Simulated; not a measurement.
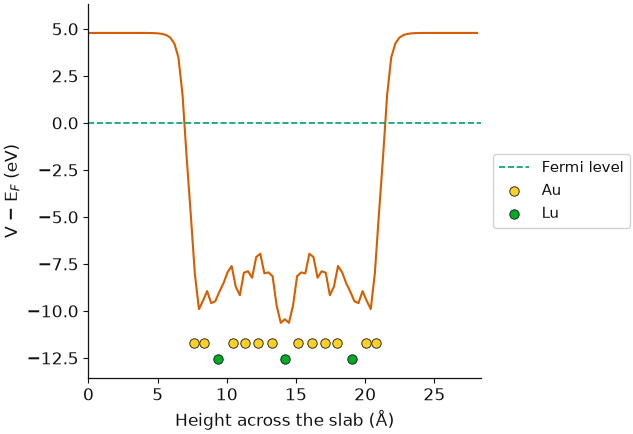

Plane-averaged electrostatic potential energy of an electron across the slab; circles at the bottom mark the heights of the atoms. System: a (110) slab cut from LuAu4 (I4/m), ended by Au planes, 15 atoms in the cell. Method: DFT PBE, scalar-relativistic, plane waves, PAW, no spin polarisation, 9×7×1 k mesh, 420 eV cutoff.

The work function is 4.79 eV, the same on both faces. The two vacuum levels agree, so the slab has no net dipole along its normal. The outermost atoms are 13.2 Å apart, which leaves 15.2 Å of vacuum in a cell 28.4 Å high.

Spin-orbit coupling is left out, which matters for Au and Lu.

Cost: the PBE single point behind this (15 atoms in its input) needed 9.9 min of wall time on 4 threads of Arm Neoverse V2, with a peak memory of 5.5 GiB. The host was shared, so the time is rough. The program was a development build.
